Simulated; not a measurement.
# Be3N2 (P6_3/mmc): V_Be (site 1), q = −2

Wanted: the geometry of V_Be (site 1) at charge −2 in Be3N2 (P6_3/mmc), and the states that it brings. We take a cell of 120 host atoms with 1 Be taken out.

Method: plane-wave PAW DFT, PBEsol; relaxation and single points of a defect supercell at fixed charge in a uniform background.

**1. Starting point**

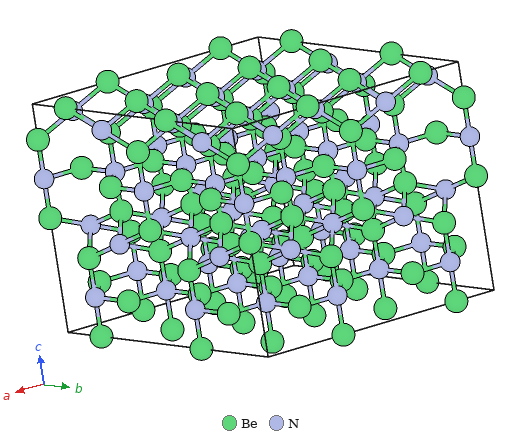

The starting structure, seen from a free direction (beryllium green, nitrogen light blue). Some periodic images of atoms are drawn too.

The cell holds 119 atoms: 71 Be and 48 N. Cell: a = 9.829 Å, b = 9.829 Å, c = 9.710 Å, α = 90.0°, β = 90.0°, γ = 120.0°. It derives from Be3N2 (space group P6_3/mmc). Nearest the centre at fractional (0.500, 0.667, 0.578): N117 at 1.67 Å, N111 at 1.81 Å, N54 at 1.81 Å, N112 at 1.81 Å, Be100 at 2.23 Å, Be42 at 2.23 Å, Be99 at 2.23 Å, Be105 at 2.34 Å. The cell carries charge −2.

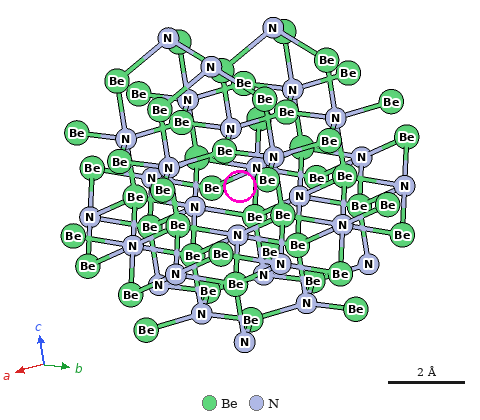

The atoms within 5 Å of the centre. A ring marks the centre wherever it is empty.

Screening for the image-charge correction: ε∞ = (4.54, 4.54, 5.47), ε0 = (11.71, 11.71, 32.82), from a response run on this crystal (DFPT, PBEsol) at that run's own cell.

The cell's shortest repeat is 9.7 Å.

**2. Relaxing the atoms, PBEsol**

Each atom starts 0.05 Å or so off its site in a random direction: a symmetric start keeps its symmetry, and would miss off-centre moves and Jahn–Teller distortions. Forces are taken at one point at (¼, ¼, ¼). The cell holds 2 electrons more than the neutral one, with a uniform background that keeps it neutral on the whole.

qm2.relax/input.yaml reads:

```yaml
crystal:
  lattice:
    - [4.25594168, 2.45716908, 0.0]
    - [-4.25594168, 2.45716908, 0.0]
    - [0.0, 0.0, 9.71005664]
  atoms:
    - { symbol: Be, position: [0.0, 0.66666667, 0.07824696] }
    - { symbol: Be, position: [0.33333333, 0.33333333, 0.07824696] }
    - { symbol: Be, position: [0.66666667, 0.0, 0.07824696] }
    - { symbol: Be, position: [0.0, 0.33333333, 0.57824696] }
    - { symbol: Be, position: [0.33333333, 0.0, 0.57824696] }
    - { symbol: Be, position: [0.66666667, 0.66666667, 0.57824696] }
    - { symbol: Be, position: [0.0, 0.33333333, 0.92175304] }
    - { symbol: Be, position: [0.33333333, 0.0, 0.92175304] }
    - { symbol: Be, position: [0.66666667, 0.66666667, 0.92175304] }
    - { symbol: Be, position: [0.0, 0.66666667, 0.42175304] }
    - { symbol: Be, position: [0.33333333, 0.33333333, 0.42175304] }
    - { symbol: Be, position: [0.66666667, 0.0, 0.42175304] }
    - { symbol: Be, position: [0.0, 0.0, 0.25] }
    - { symbol: Be, position: [0.33333333, 0.66666667, 0.25] }
    - { symbol: Be, position: [0.66666667, 0.33333333, 0.25] }
    - { symbol: Be, position: [0.0, 0.0, 0.75] }
    - { symbol: Be, position: [0.33333333, 0.66666667, 0.75] }
    - { symbol: Be, position: [0.66666667, 0.33333333, 0.75] }
    - { symbol: "N", position: [0.0, 0.0, 0.0] }
    - { symbol: "N", position: [0.33333333, 0.66666667, 0.0] }
    - { symbol: "N", position: [0.66666667, 0.33333333, 0.0] }
    - { symbol: "N", position: [0.0, 0.0, 0.5] }
    - { symbol: "N", position: [0.33333333, 0.66666667, 0.5] }
    - { symbol: "N", position: [0.66666667, 0.33333333, 0.5] }
    - { symbol: "N", position: [0.0, 0.66666667, 0.25] }
    - { symbol: "N", position: [0.33333333, 0.33333333, 0.25] }
    - { symbol: "N", position: [0.66666667, 0.0, 0.25] }
    - { symbol: "N", position: [0.0, 0.33333333, 0.75] }
    - { symbol: "N", position: [0.33333333, 0.0, 0.75] }
    - { symbol: "N", position: [0.66666667, 0.66666667, 0.75] }
  supercell: [2, 2, 1]
  defects: [{ vacancy: 93 }]
total_charge: -2
basis:
  ecutwfc: 420
  xc_grid: 2
hamiltonian:
  xc: pbesol
kpoints:
  mp_grid: { grid: [1, 1, 1], shift: [0.25, 0.25, 0.25] }
scf:
  occupations: { method: fixed }
  max_iter: 60
output:
  forces: true
  charged_corrections:
    epsilon: [4.54, 4.54, 5.47]
    static_epsilon: [11.71, 11.71, 32.82]
relax:
  f_tol: 0.02
  max_steps: 80
  random_displacement: { amplitude: 0.05, seed: 6050 }
checkpoint:
  write: "../qm2.relax.run"
  compress: false
  write_wavefunctions: true
  write_every: 100000
```

Started as:

```bash
$ dft run input.yaml --threads 4 --pin off --max-ram 7536MiB --backend cpu --events-out ev --progress --plain --runs-dir out
```

Numbers of over 12 decimals in the logs are rounded to 6 here.

The program printed:

```text
[... repeated set-up lines and file paths are left out, and long positions are rounded to six places ...]
Engine: dft, aarch64-unknown-linux-gnu
Pseudopotentials: kind: paw
Pseudopotential: Be, paw, valence charge 2, recommended cutoff 420 eV (normal), Be.paw
Pseudopotential: N, paw, valence charge 5, recommended cutoff 420 eV (normal), N.paw
Functional definition: PBEsol
  exchange = pbesol_x
  correlation = pbesol_c
Crystal: 119 atoms, lattice volume = 812.349 Å³
Basis set: ecut = 420 eV, 15933 PW (Γ), exchange–correlation on 144×144×144 points (8 copies of the dense FFT grid, shifted against one another)
Bands: 311, of which v1, the nominal top of the filled ones, is band 192 counted from 1 (191 counted from 0)
Symmetry: 1 space group operations
k-points: 1
Non-local potential: Be, projectors of the file, l = 0: 2, l = 1: 2, l = 2: 1
Non-local potential: N, projectors of the file, l = 0: 2, l = 1: 2, l = 2: 1
PAW form: soft (Blöchl's): semilocal exchange-correlation on the pseudo side does not see the compensation charge
PAW frozen core: Be, regenerated for the run's functional, and the local potential with it (the file was generated under x = pbe(κ = 0.804, μ = 0.219515), c = pbe(β = 0.066725))
PAW frozen core: N, regenerated for the run's functional, and the local potential with it (the file was generated under x = pbe(κ = 0.804, μ = 0.219515), c = pbe(β = 0.066725))
PAW one-centre angular grid: Be, 110 points (default); XC on 64 Gauss nodes
PAW one-centre angular grid: N, 110 points (default); XC on 64 Gauss nodes
Initial density: superposition of atomic densities (neutral atoms scaled as one to the charged cell's electrons: chi_scale 0, normalization atom), corrected by the library's trained network
Initial wavefunctions: pseudopotential atomic-orbital guess
Functional: x = pbesol(κ = 0.804, μ = 0.123457), c = pbesol(β = 0.046)
SCF iter   1: F=—  HF=-24692.097561 eV  |F-HF|=—  |Δ(HF+E_count)|=         —  Δρ=1.51e-2  dr2=2.34e0  ethr=1.77e-3  ⟨swp⟩=6.0  Hψ=1304  notcnv=0  defer=116
preconditioner: auto → Resta (q_TF=auto, 2.408 Å⁻¹)  ε∞=3.7  [insulator: Δε(μ)=3.730 eV  Ē_g=15.401 eV  n_scr=198 (ndim 8)  ℏωp=25.5 eV  f_vac=0.000  ε∞_Penn≈3.7]
SCF iter   2: F=—  HF=-24691.446225 eV  |F-HF|=—  |Δ(HF+E_count)|=   6.51e-1  Δρ=3.09e-3  dr2=1.40e-1  ethr=6.09e-4  ⟨swp⟩=2.0  Hψ=444  notcnv=0  defer=116
SCF iter   3: F=—  HF=-24691.410934 eV  |F-HF|=—  |Δ(HF+E_count)|=   3.53e-2  Δρ=1.50e-3  dr2=2.98e-2  ethr=3.66e-5  ⟨swp⟩=4.0  Hψ=350  notcnv=0  defer=117
SCF iter   4: F=—  HF=-24691.401944 eV  |F-HF|=—  |Δ(HF+E_count)|=   8.99e-3  Δρ=6.34e-4  dr2=3.05e-3  ethr=7.76e-6  ⟨swp⟩=3.0  Hψ=348  notcnv=0  defer=117
SCF iter   5: F=—  HF=-24691.401231 eV  |F-HF|=—  |Δ(HF+E_count)|=   7.14e-4  Δρ=1.75e-4  dr2=2.29e-4  ethr=7.94e-7  ⟨swp⟩=2.0  Hψ=467  notcnv=0  defer=117
SCF iter   6: F=—  HF=-24691.401221 eV  |F-HF|=—  |Δ(HF+E_count)|=   9.61e-6  Δρ=4.72e-5  dr2=1.57e-5  ethr=5.96e-8  ⟨swp⟩=2.0  Hψ=347  notcnv=0  defer=117
SCF iter   7: F=-24691.401221 eV  HF=-24691.401222 eV  |F-HF|=1.09e-6  |Δ(HF+E_count)|=   1.31e-6  Δρ=1.92e-5  dr2=2.53e-6  ethr=2.60e-9  ⟨swp⟩=5.0  Hψ=845  notcnv=0
SCF 1 converged in 7 iterations: F = -24691.401221 eV  dr2 = 2.53e-6
  greatest PAW one-centre occupation: 0.790 electrons in one spin orbital (limit 2), on the N atom at site 54 (counted from 0), in its partial waves of l = 0
relax step   1: F+E_penalty+E_count = -24691.40122129 eV  Δ(F+E_penalty+E_count) = +0.000e0 eV  max|allowed force component| = 3.308e0 eV/Å  Δτ_max = 0.0000 Å  (7 SCF iters, dr2 threshold 1.00e-5 eV, accepted)
[... the SCF cycles and remarks between the steps are left out from here to the last step ...]
relax step   2: F+E_penalty+E_count = -24694.69356092 eV  Δ(F+E_penalty+E_count) = -3.292e0 eV  max|allowed force component| = 1.813e0 eV/Å  Δτ_max = 0.1394 Å  (6 SCF iters, dr2 threshold 1.00e-4 eV, accepted)
relax step   3: F+E_penalty+E_count = -24695.97491169 eV  Δ(F+E_penalty+E_count) = -1.281e0 eV  max|allowed force component| = 1.107e-1 eV/Å  Δτ_max = 0.1238 Å  (6 SCF iters, dr2 threshold 1.00e-4 eV, accepted)
relax step   4: F+E_penalty+E_count = -24696.00083887 eV  Δ(F+E_penalty+E_count) = -2.593e-2 eV  max|allowed force component| = 2.671e-2 eV/Å  Δτ_max = 0.0693 Å  (6 SCF iters, dr2 threshold 7.66e-7 eV, accepted)
SCF iter   1: F=—  HF=-24696.010946 eV  |F-HF|=—  |Δ(HF+E_count)|=         —  Δρ=1.35e-3  dr2=1.99e-2  ethr=5.23e-5  ⟨swp⟩=5.0  Hψ=670  notcnv=0  defer=117
SCF iter   2: F=—  HF=-24696.005799 eV  |F-HF|=—  |Δ(HF+E_count)|=   5.15e-3  Δρ=7.16e-4  dr2=5.15e-3  ethr=5.18e-6  ⟨swp⟩=2.0  Hψ=321  notcnv=0  defer=117
SCF iter   3: F=—  HF=-24696.004186 eV  |F-HF|=—  |Δ(HF+E_count)|=   1.61e-3  Δρ=1.92e-4  dr2=3.01e-4  ethr=1.34e-6  ⟨swp⟩=2.0  Hψ=347  notcnv=0  defer=115
SCF iter   4: F=—  HF=-24696.004121 eV  |F-HF|=—  |Δ(HF+E_count)|=   6.56e-5  Δρ=4.54e-5  dr2=1.44e-5  ethr=7.83e-8  ⟨swp⟩=2.0  Hψ=389  notcnv=0  defer=112
SCF iter   5: F=—  HF=-24696.004742 eV  |F-HF|=—  |Δ(HF+E_count)|=   6.22e-4  Δρ=1.02e-5  dr2=6.25e-7  ethr=3.75e-9  ⟨swp⟩=2.0  Hψ=359  notcnv=0  defer=112
SCF iter   6: F=—  HF=-24696.004742 eV  |F-HF|=—  |Δ(HF+E_count)|=   5.12e-8  Δρ=4.00e-6  dr2=1.05e-7  ethr=2.60e-11  ⟨swp⟩=4.0  Hψ=826  notcnv=0
SCF iter   7: F=-24696.004742 eV  HF=-24696.004742 eV  |F-HF|=7.79e-10  |Δ(HF+E_count)|=   1.55e-8  Δρ=8.61e-7  dr2=4.94e-9  ethr=2.60e-11  ⟨swp⟩=3.0  Hψ=699  notcnv=0
SCF 5 converged in 7 iterations: F = -24696.004742 eV  dr2 = 4.94e-9
relax step   5: F+E_penalty+E_count = -24696.00474224 eV  Δ(F+E_penalty+E_count) = -3.903e-3 eV  max|allowed force component| = 7.173e-3 eV/Å  Δτ_max = 0.0453 Å  (7 SCF iters, accepted)
NSCF: frozen V_eff on 1 k-points
the band table was solved once a step of the walk had ended and its energy, with any forces and stress, was formed, with the checks that follow a solve (1617 applications of the Hamiltonian). They found nothing against the state; [...]
SCF converged after 7 iterations
Free energy (F): -24696.004742 eV
Harris-Foulkes:  -24696.004742 eV  (|F-HF|=7.79e-10)
Internal energy: -24696.004742 eV  (E = F + TS)
E sigma→0 (E₀):  -24696.004742 eV
Fermi energy:    7.707725 eV
--- Per-component energies (eV) ---
  E_band       = 650.661860
  E_kinetic    = 7979.174521
  E_local      = -9793.101645  (includes V_loc(G=0)·N_el)
  E_nonlocal   = 2520.834061
  E_hartree    = 3111.934740
  E_xc         = -4335.062899
  E_vxc        = -5237.580950  (∫ρ·V_xc dr)
  E_paw        = -9965.758136  (= ΣΔE_a)
  E_vpaw       = -1042.538471  (= ΣTr[D̂ρ^β])
  E_aug_tail   = 0.004653  (compensation charges beyond the density's cutoff)
  E_ewald      = -14216.055505
  E_core_change = 2.025468  (= ΣΔE_core)
  E_smearing   = -0.000000  (= −TS)
  E_closure    = 0.000000  (closes the sum)
  E_deformation_potential = -37.033375  (in the stress; not in F)
  Σ components = -24696.004742   (vs F -24696.004742, Δ=0.00e0)
--- Forces (eV/Å), atoms counted from 1 ---
  atom   1  Be    -0.00161755    -0.00063287     0.00139638
  atom   2  Be     0.00144614    -0.00063595     0.00174695
  [... 39 atoms left out ...]
  atom  42  Be    -0.00031329    -0.00087662     0.00237042
  [... 5 atoms left out ...]
  atom  48  Be     0.00382888     0.00268465    -0.00149436
  [... 5 atoms left out ...]
  atom  54  N     -0.00004995     0.00082741    -0.00103815
  [... 44 atoms left out ...]
  atom  99  Be    -0.00147419    -0.00063694     0.00373833
  atom 100  Be    -0.00006045    -0.00128385     0.00479519
  [... 4 atoms left out ...]
  atom 105  Be    -0.00019102     0.00039457    -0.00184792
  atom 106  Be    -0.00015051     0.00200765    -0.00116515
  [... 4 atoms left out ...]
  atom 111  N     -0.00098099     0.00123014    -0.00250909
  atom 112  N     -0.00004051     0.00002633    -0.00190111
  [... 4 atoms left out ...]
  atom 117  N     -0.00029601     0.00146759     0.00620083
  [... 2 atoms left out ...]
  max |Σ_I F_I| component: 1.34e-5 eV/Å
--- Charged-cell corrections in eV (Makov–Payne, q = -2.000 e, ε = [11.710, 11.710, 32.820]) ---
  F (periodic)     = -24696.004742  (uncorrected; the corrections below are reported, never added to it)
  E_corr1          = +0.497151  (monopole, q²α_M/2ε̄L, of the cell on which ε is isotropic)
  F Makov-Payne    = -24695.507591  (F + E_corr1; no measured alignment; for a localised charge, not one spread in a band: unchecked)
  no potential alignment in this run, which stands beside a crystal: run the host's input off dft write-host-input, and read the two finished runs by dft place-levels (neither reads a slab, a wire or a sheet, whose cell leaves a vacuum)
--- Band table (eV) ---
  k-point 0: bands = ["-8.3208", "-8.0766", "-8.0038", "-7.9226", [... 303 left out ...] "19.3607", "19.3737", "19.4688", "19.4859"]
--- Relaxed structure (5 steps of the walk, 5 accepted, 0 SCFs on fresh bases) ---
  F+E_penalty+E_count = -24696.00474224 eV   max|allowed force component| = 7.173e-3 eV/Å
  atoms:
    - { symbol: Be, position: [0.005756, 0.335779, 0.077298] }
    - { symbol: Be, position: [0.169291, 0.171713, 0.077301] }
    [... 39 atoms left out ...]
    - { symbol: Be, position: [0.348414, 0.514871, 0.432740] }
    [... 5 atoms left out ...]
    - { symbol: Be, position: [0.342677, 0.666192, 0.725503] }
    [... 5 atoms left out ...]
    - { symbol: N, position: [0.321971, 0.666288, 0.497801] }
    [... 44 atoms left out ...]
    - { symbol: Be, position: [0.500085, 0.817931, 0.432709] }
    - { symbol: Be, position: [0.652314, 0.666545, 0.432734] }
    [... 4 atoms left out ...]
    - { symbol: Be, position: [0.500025, 0.508810, 0.726758] }
    - { symbol: Be, position: [0.657336, 0.823502, 0.725657] }
    [... 4 atoms left out ...]
    - { symbol: N, position: [0.500118, 0.488047, 0.496741] }
    - { symbol: N, position: [0.678190, 0.844360, 0.497685] }
    [... 4 atoms left out ...]
    - { symbol: N, position: [0.499980, 0.666218, 0.760604] }
    [... 2 atoms left out ...]
```

Run time: 78 s. Hardware: 4 threads of Arm Neoverse V1, shared host; peak memory 1.7 GiB; 4.9 min of CPU time.

Step by step:

| step | energy less that of the first step (eV) | largest force component (eV/Å) |
| --- | --- | --- |
| 1 | 0.0000 | 3.3085 |
| 2 | -3.2923 | 1.8130 |
| 3 | -4.5737 | 0.1107 |
| 4 | -4.5996 | 0.0267 |
| 5 | -4.6035 | 0.0072 |

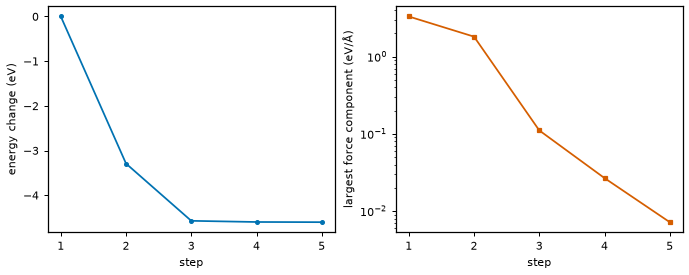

Energy and largest force along the relaxation.

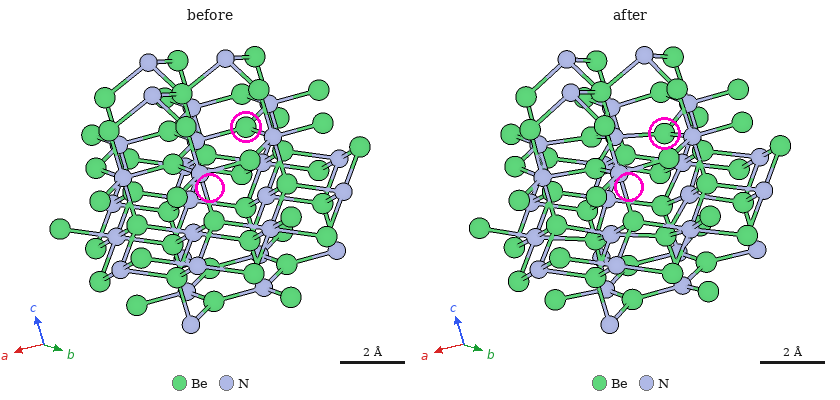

Before and after: the atoms that start within 5 Å of the centre. Be48, which moves most, is ringed if it is among them. A ring with no atom in it marks the empty centre.

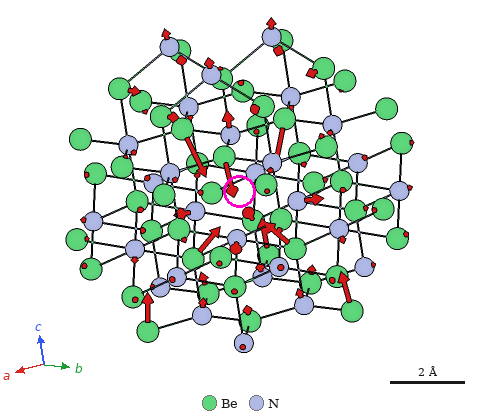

Displacements in the relaxation from the typed sites near the centre, exaggerated, the mean shift taken out; the longest in the cell stands for 0.25 Å. A ring marks the centre wherever it is empty.

The atoms that moved most (Å, from the sites as typed, ahead of the random displacement, the mean shift of all atoms taken out):

| atom | dx | dy | dz | length |
| --- | --- | --- | --- | --- |
| Be48 | 0.079 | 0.045 | -0.237 | 0.254 |
| Be106 | 0.000 | -0.093 | -0.236 | 0.253 |
| Be105 | -0.079 | 0.045 | -0.225 | 0.243 |
| Be14 | 0.000 | 0.027 | 0.183 | 0.185 |
| Be42 | -0.003 | 0.149 | 0.108 | 0.184 |
| Be73 | 0.023 | -0.013 | 0.181 | 0.183 |
| Be99 | 0.127 | -0.074 | 0.107 | 0.182 |
| Be100 | -0.126 | -0.069 | 0.107 | 0.179 |

The largest force component ends at 0.0072 eV/Å, within the tolerance of 0.02 eV/Å. The energy fell by 4.60 eV, counted from the randomly displaced start.

Neighbours of the ideal centre at the end:

| atom | distance (Å) |
| --- | --- |
| N117 | 1.771 |
| N54 | 1.915 |
| N112 | 1.916 |
| N111 | 1.926 |
| Be99 | 2.051 |
| Be42 | 2.054 |
| Be100 | 2.059 |
| Be48 | 2.104 |
| Be106 | 2.105 |
| Be105 | 2.118 |

[end of part 1 of 2]

[Logs are printed without paths, hosts, clocks, repeated set-up lines and the standing remarks that a program may print on its own settings, such as how far it seeks lower states.]

[Hosts, paths, dates, database ids (printed as entryN), source tags and the programs' standing remarks are cut or masked in the printed files.]

[A defect's name tells the site on which it was built; relaxed atoms can leave that site.]

[For some hosts the program warned that the k-mesh of the response run may be too coarse for force constants and the static dielectric constant; such warnings are not shown here.]
